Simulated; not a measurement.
# Mg interstitial in ZnS: how the atoms around it move

A Mg interstitial in ZnS, a crystal with space group F4̄3m: neutral, in a supercell of 55 atoms. The atoms were relaxed with r²SCAN.

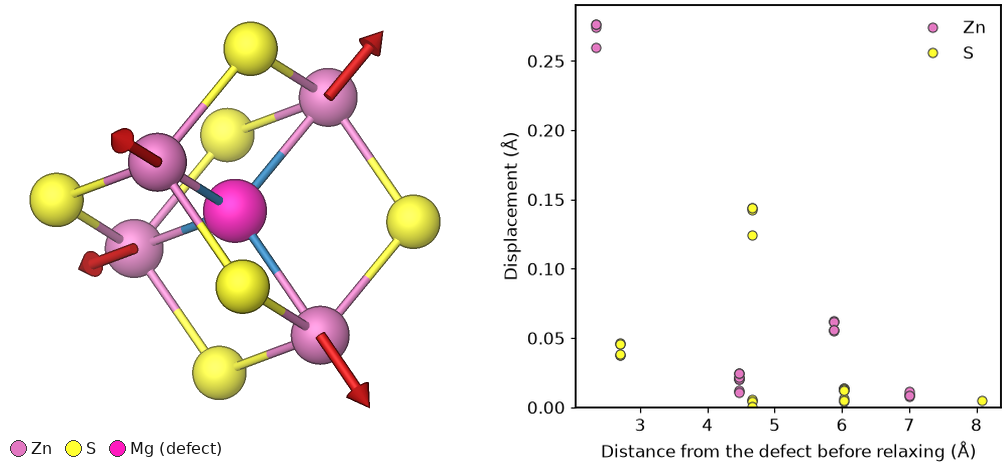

Left: the surroundings of the defect before relaxing, with arrows 5 times as long as the displacements. Right: how far each other atom moves.

The nearest neighbours of the Mg atom are four Zn. Their distance from it grows from 2.33 to 2.61 Å on average. Six S from farther out come as near as that, 2.65–2.66 Å away. The largest displacement of another atom is 0.28 Å; beyond 5.7 Å, half the shortest distance between a defect and its periodic image, no atom moves by more than 0.07 Å.

Measured cost: 3.2 min on 4 threads of Arm Neoverse V1, shared host (relaxation of atoms, r2SCAN, MgZn27S27, 55 atoms, k-mesh 1×1×1, cutoff 500 eV).
